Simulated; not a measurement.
# Geometry relaxation of HCl

The run: geometry relaxation of HCl. Method and program: RKS PBE0-D4/def2-TZVP.

Figures and captions count atoms from 1; the log counts them from 0 in places.

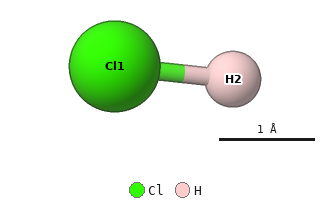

*The structure as given in the input (ball-and-stick view, seen at a tilt; atoms are numbered from 1 in the order of the input).*

Bond lengths as drawn: Cl–H 1.30 Å.

Summary:

- outcome: converged
- total energy: −12535.3211 eV
- mean-field energy: −12535.3165 eV
- dispersion energy: −0.0046 eV
- SCF solution under orbital rotations: stable
- largest force (length of the vector) at the end: 0.003 eV/Å
- dipole moment: 1.26 D
- hardware: 4 threads of Arm Neoverse V1, 23 GiB of memory available, shared host
- wall time: 0.8 s (CPU time 2 s)
- peak memory: 0.5 GiB

Input file:
```yaml
crystal:
  periodic: [false, false, false]
  atoms:
    - {symbol: Cl, position_ang: [2.954788, 1.273655, 0.293430]}
    - {symbol: H, position_ang: [1.702990, 1.341525, -0.062719]}
basis:
  gaussian: {orbitals: def2-TZVP}
hamiltonian: {xc: pbe0, dispersion: d4}
relax: {f_tol: 0.005, max_steps: 200}
```

Launched with:
```bash
dft run in.yaml --threads 4 --pin off --events-out ev --progress --plain --max-ram 9574MiB
```

Log:
```
Functional definition: PBE0
  name "PBE0"
  cite "Adamo & Barone, J. Chem. Phys. 110, 6158 (1999) doi:10.1063/1.478522"
  cite "Perdew, Burke & Ernzerhof, Phys. Rev. Lett. 77, 3865 (1996) doi:10.1103/PhysRevLett.77.3865"
  parent pbe
  parameter a = 0.25
  parameter kappa = 0.804
  parameter beta = 0.06672455060314922
  exchange = (1 - a)*pbe_x(kappa = kappa, mu = beta*pi^2/3) + a*exact_x
  correlation = pbe_c(beta = beta)
312 factors; their error is unknown
mean field evaluation 1: about -12535.0475 eV, gradient 9.4e0 eV
mean field evaluation 2: about -12535.1228 eV, gradient 8.9e0 eV
mean field evaluation 4: about -12535.2686 eV, gradient 2.3e-1 eV
mean field evaluation 8: about -12535.3072 eV, gradient 6.2e-4 eV
mean field -12535.30723609 eV, -460.6640441900 hartree, gradient 4.3e-5 eV, S^2 0.000000; 0 other end points of the search recorded, 0 dependent functions left out
the calculation of the forces begins
reference -12535.30725157 eV, -460.6640447586 hartree; 9, 9 occupied and 34, 34 virtual orbitals, 312 factors
relax step   1: F+E_penalty+E_count = -12535.31183289 eV  Δ(F+E_penalty+E_count) = +0.000e0 eV  max|allowed force component| = 7.095e-1 eV/Å  Δτ_max = 0.0000 Å  (21 SCF iters, accepted)
these checks for a lower state are left out or cut short: starts, cluster_reference, orbital_swaps, neighbouring_geometries, increment
312 factors; their error is unknown
mean field evaluation 16: about -12535.3150 eV, gradient 9.1e-6 eV
mean field -12535.31498714 eV, -460.6643290357 hartree, gradient 9.5e-6 eV, S^2 0.000000; 0 other end points of the search recorded, 0 dependent functions left out
the calculation of the forces begins
reference -12535.31500253 eV, -460.6643296015 hartree; 9, 9 occupied and 34, 34 virtual orbitals, 312 factors
relax step   2: F+E_penalty+E_count = -12535.31957260 eV  Δ(F+E_penalty+E_count) = -7.740e-3 eV  max|allowed force component| = 2.906e-1 eV/Å  Δτ_max = 0.0074 Å  (25 SCF iters, accepted)
these checks for a lower state are left out or cut short: starts, cluster_reference, orbital_swaps, neighbouring_geometries, increment
312 factors; their error is unknown
mean field -12535.31645633 eV, -460.6643830274 hartree, gradient 1.0e-5 eV, S^2 0.000000; 0 other end points of the search recorded, 0 dependent functions left out
the calculation of the forces begins
reference -12535.31647167 eV, -460.6643835912 hartree; 9, 9 occupied and 34, 34 virtual orbitals, 312 factors
relax step   3: F+E_penalty+E_count = -12535.32103393 eV  Δ(F+E_penalty+E_count) = -1.461e-3 eV  max|allowed force component| = 1.194e-2 eV/Å  Δτ_max = 0.0050 Å  (25 SCF iters, accepted)
these checks for a lower state are left out or cut short: starts, cluster_reference, orbital_swaps, neighbouring_geometries, increment
312 factors; their error is unknown
mean field evaluation 32: about -12535.3165 eV, gradient 3.0e-5 eV
mean field -12535.31645822 eV, -460.6643830970 hartree, gradient 3.0e-5 eV, S^2 0.000000; 0 other end points of the search recorded, 0 dependent functions left out
the calculation of the forces begins
reference -12535.31647357 eV, -460.6643836610 hartree; 9, 9 occupied and 34, 34 virtual orbitals, 312 factors
relax step   4: F+E_penalty+E_count = -12535.32103620 eV  Δ(F+E_penalty+E_count) = -2.267e-6 eV  max|allowed force component| = 2.627e-3 eV/Å  Δτ_max = 0.0002 Å  (16 SCF iters, accepted)
```

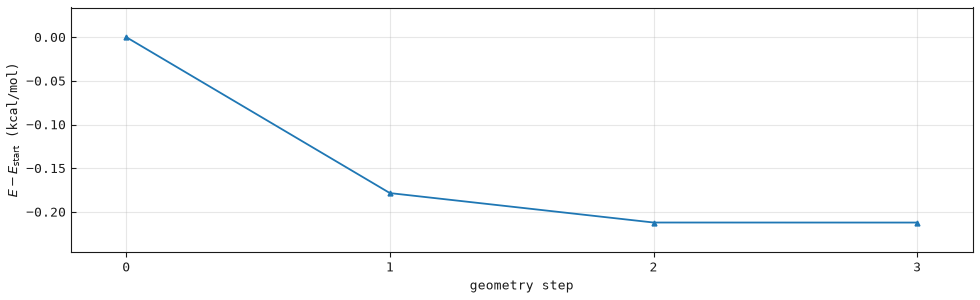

*Progress of the relaxation, step by step (the first geometry is step 0 here and step 1 in the log).*

The energy falls by 0.21 kcal/mol in 3 geometry steps. The largest force component goes from 0.71 to 0.0026 eV/Å. The largest moves after the best rigid fit, 0.012 Å, are those of Cl1 and H2. Largest moves by element: H 0.012 Å, Cl 0.012 Å. Distances before and after: Cl1–H2 1.303 → 1.279 Å. (Atoms are counted from 1 in the order of the input.)

```
312 factors; their error is unknown
mean field -12535.31645822 eV, -460.6643830970 hartree, gradient 3.0e-5 eV, S^2 0.000000; 1 other end points of the search recorded, 0 dependent functions left out
the calculation of the forces begins
reference -12535.31647357 eV, -460.6643836610 hartree; 9, 9 occupied and 34, 34 virtual orbitals, 312 factors
Total energy: -12535.32105154 eV, -460.6645518985 hartree
Atom 0 at     2.943122     1.274288     0.290111 Å, force    -0.002627     0.000142    -0.000748 eV/Å
Atom 1 at     1.714656     1.340892    -0.059400 Å, force     0.002627    -0.000142     0.000748 eV/Å
Dipole moment:    -0.252265     0.013677    -0.071772 e Å
```

Trajectory as extended XYZ (Å, eV, eV/Å), 4 frames, from step=1 to step=4:
```
2
Properties=species:S:1:pos:R:3:forces:R:3 step=1 energy=-12535.31183
Cl    2.9548    1.2737    0.2934   -0.7095   0.0385  -0.2019
H     1.7030    1.3415   -0.0627    0.7095  -0.0385   0.2019
2
Properties=species:S:1:pos:R:3:forces:R:3 step=2 energy=-12535.31957
Cl    2.9477    1.2740    0.2914   -0.2906   0.0158  -0.0827
H     1.7101    1.3411   -0.0607    0.2906  -0.0158   0.0827
2
Properties=species:S:1:pos:R:3:forces:R:3 step=3 energy=-12535.32103
Cl    2.9429    1.2743    0.2900    0.0119  -0.0006   0.0034
H     1.7149    1.3409   -0.0593   -0.0119   0.0006  -0.0034
2
Properties=species:S:1:pos:R:3:forces:R:3 step=4 energy=-12535.32104
Cl    2.9431    1.2743    0.2901   -0.0026   0.0001  -0.0007
H     1.7147    1.3409   -0.0594    0.0026  -0.0001   0.0007
```

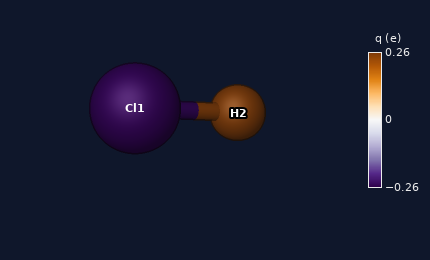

*Mulliken charges, as the colour of each atom (ball-and-stick view, seen at a tilt; atoms are numbered from 1 in the order of the input; Mulliken charges depend strongly on the basis).*

By element: Cl −0.25 and H +0.25 e.
